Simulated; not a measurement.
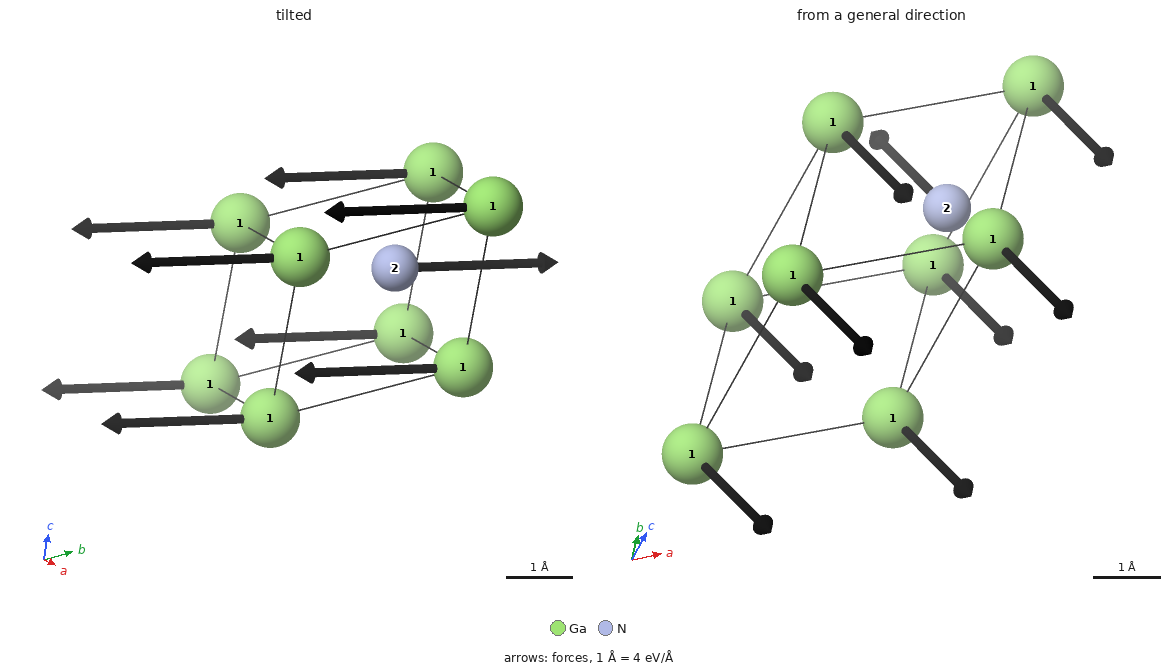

A spheres-only rendering, viewed slightly off an axis and from a general direction. Atoms at the boundary of the simulation cell (the box) are drawn once for each face, edge or corner they touch. The arrows are the computed forces on the atoms.

System: GaN. Computational set-up: DFT LDA, scalar-relativistic, plane waves, PAW, a kinetic-energy cutoff of 420 eV, a 10×10×10 k-point grid, Gaussian smearing of 0.05 eV, no spin polarisation.

> Do the forces show a relaxed structure?

No. The atoms still feel forces of up to about 9.4 eV/Å, far above a usual threshold of 0.01 to 0.03 eV/Å.

> Which atom has the biggest force on it?

Ga1 and N2, about 9.4 eV/Å.

Origin of the cell: a structure listed in the Materials Project. The cell was then strained or its atoms displaced on purpose. An electronic-structure calculation with the program was run on it.

Time and hardware: the LDA single point behind this (2 atoms in its input) took 26 s on one thread (processor not recorded). Launch command: `dft run input.yaml --threads 1 --pin off --max-ram 1228MiB --backend cpu --events-out ev --progress --plain --runs-dir out`. The program was a development build.
